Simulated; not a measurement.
**TaAl$_{3}$: density, localisation and related maps**

```
Ta Al
1.0
     3.71108    0.00000    0.00000
     0.00000    3.71108    0.00000
     0.00000    0.00000    7.60437
Ta Al
2 6
Direct
  0.00000 0.00000 0.50000
  0.50000 0.50000 0.00000
  0.00000 0.00000 0.00000
  0.50000 0.50000 0.50000
  0.00000 0.50000 0.25000
  0.50000 0.00000 0.75000
  0.50000 0.00000 0.25000
  0.00000 0.50000 0.75000
```

Space group I4/mmm; computed pressure about 35 GPa in this cell.

The calculation used an electronic-structure code, DFT PBEsol, scalar-relativistic, plane waves, PAW.

The density is the valence pseudo-density of a PAW calculation; it isn't the true density close to the nuclei.

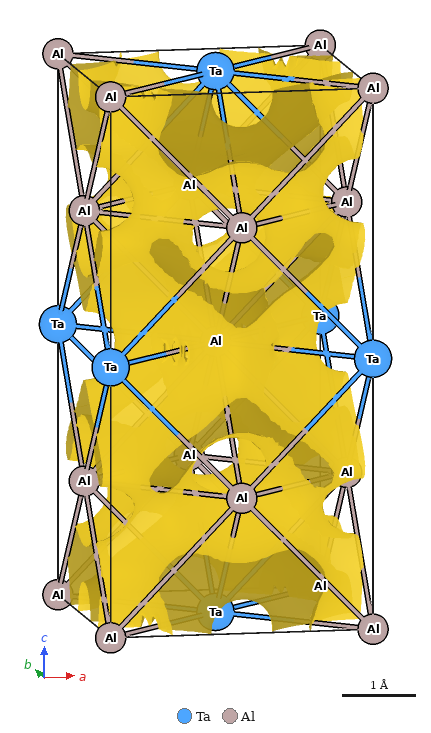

Figure 1. Isosurface of the ELF at 0.55 (yellow), seen slightly off an axis. Only the valence region is drawn (cores and ρ < 0.01 e/Å³ removed). Sticks mark near contacts.

### Identify the bonds, lone pairs and shells in this picture.

The ELF exceeds this value in one network that runs through the whole crystal, counted in one cell of 8 atoms. Regions shared between cells count once. Along the contacts the grid gives the following. Ta–Al (2.62 Å): the ELF is about 0.35 at the midpoint. Al–Al (2.62 Å): the ELF peaks at about 0.65 between the atoms.

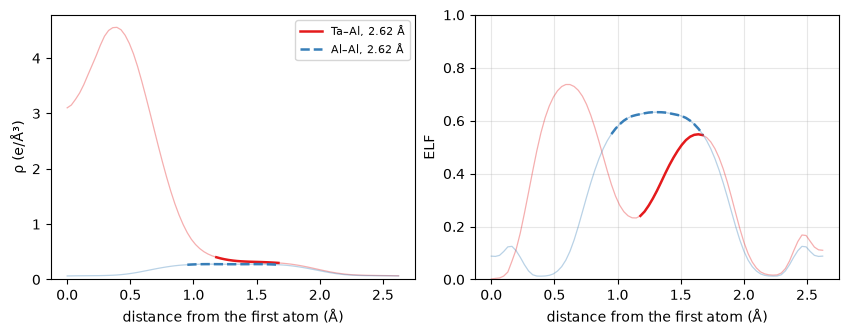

Figure 2. Valence pseudo-density and ELF along straight lines between neighbouring atoms. Thin, pale parts lie inside the atomic spheres.

### Compare the contacts.

Ta–Al (2.62 Å): the density is about 0.34 e/Å³ at the midpoint; the ELF is about 0.35 at the midpoint.
Al–Al (2.62 Å): ρ is about 0.28 e/Å³ halfway; the ELF peaks at about 0.65 between the atoms.

### Does the calculation give a band gap?

It is gapless in this calculation (a metal or semimetal).

The PBEsol single point behind this (4 atoms in its input) needed 9.5 s of wall time on 2 threads of Arm Neoverse V2, with a peak memory of 0.5 GiB. Launch command: `dft run input.yaml --threads 2 --pin off --max-ram 4096MiB --backend cpu --events-out ev --progress --plain --runs-dir out`. The host was shared with other jobs. The program was a development build.
